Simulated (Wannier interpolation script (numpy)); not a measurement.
# Berry curvature of FeCo

FeCo in the cubic space group Pm3̄m, a = 2.857 Å. The curvature comes from a PBE run with spin–orbit coupling in Quantum ESPRESSO, interpolated by Wannier functions on 5 × 5 × 5 k-points. The map shows the z component of the Berry curvature of the filled states on the plane through Γ at right angles to z, over one repeat of the reciprocal lattice. x, y and z run along the cube edges. The majority spins point along +z; turning them round would reverse the colours.

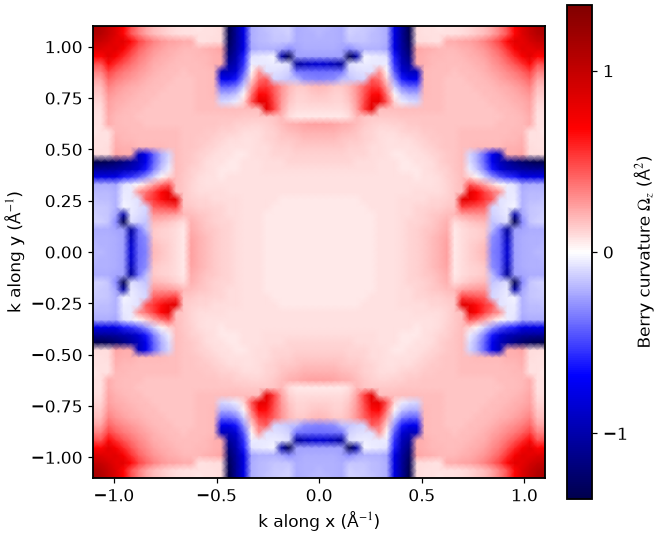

The curvature is uneven: 10 % of the points hold half of its total size. Sampled on 61 × 61 points, the values run from −3.3 to 1.6 Å², and the colour scale is logarithmic away from zero. The points lie 0.037 Å⁻¹ apart; finer structure doesn't show, so thin lines can break up into dashes, and the extremes depend on the spacing. Large values arise where a filled and an empty band nearly touch. Sums over the zone, such as the Hall conductivity, therefore need dense meshes.

Values given without a source come from calculations.

Wall times in the study that this comes from, which may hold more runs than are used here (PBE, spin-orbit, FeCo, 2 atoms, cutoff 1115.7 eV), on shared hosts:

| program | run | k-mesh | hardware | wall time |
| --- | --- | --- | --- | --- |
| Quantum ESPRESSO's pw.x | SCF | 7×7×7 | 4 MPI ranks of Intel Xeon at 2.50GHz (Skylake/Cascade Lake) | 67 s |
| Quantum ESPRESSO's pw.x | states at fixed density | 5×5×5 | 4 MPI ranks of Intel Xeon at 2.50GHz (Skylake/Cascade Lake) | 3.6 min |
| Wannier interpolation script | sums over meshes up to 90×90×90 | 5×5×5 | 4 threads of Intel Xeon at 2.50GHz (Skylake/Cascade Lake) | 6 min |

Each time is that of one step. Some steps read the files of earlier runs, which need not all be listed here.
